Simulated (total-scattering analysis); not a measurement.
# The diamond-type solid solution Ge₀.₅₅Si₀.₄₅ on heating

512 atoms of the diamond-type solid solution Ge₀.₅₅Si₀.₄₅ were heated step by step at zero pressure. The method: classical molecular dynamics, Tersoff potential (Tersoff, Phys. Rev. B 39, 5566 (1989)). Each point is an average over 5.2 ps; the energy holds the mean potential energy and 3/2 kT of motion. The run at 3260 K is left out, neither a sound crystal nor a full liquid.

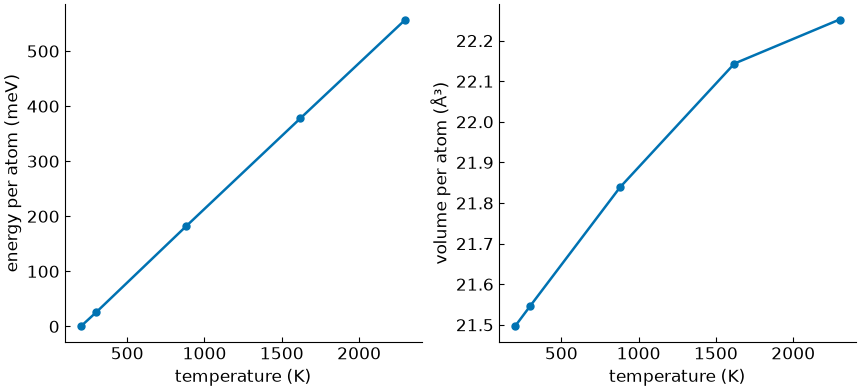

In the crystal the energy rises in a nearly straight line. Up to 880 K its slope is 3.11 k per atom (k is Boltzmann's constant). Classical mechanics gives 3 k for atoms on harmonic springs, half in motion and half in the springs: the rule of Dulong and Petit. Quantum effects, which this run leaves out, would lower it at low temperature. The volume per atom grows with it. A straight line up to 880 K means a linear expansion coefficient of 7.8 × 10⁻⁶ per K (a third of the relative slope of the volume). That is this potential's value, not a measured one. None of the runs shown melted in its few picoseconds. A small perfect crystal without a surface can be heated well beyond its melting point before it melts.

Values given without a source come from calculations.

Cost of the run (LAMMPS, dynamics of 58500 steps in all, Si115Ge141, 512 atoms): 29 s of wall time on 1 thread of AMD EPYC 9R45 (Zen 5), shared host.
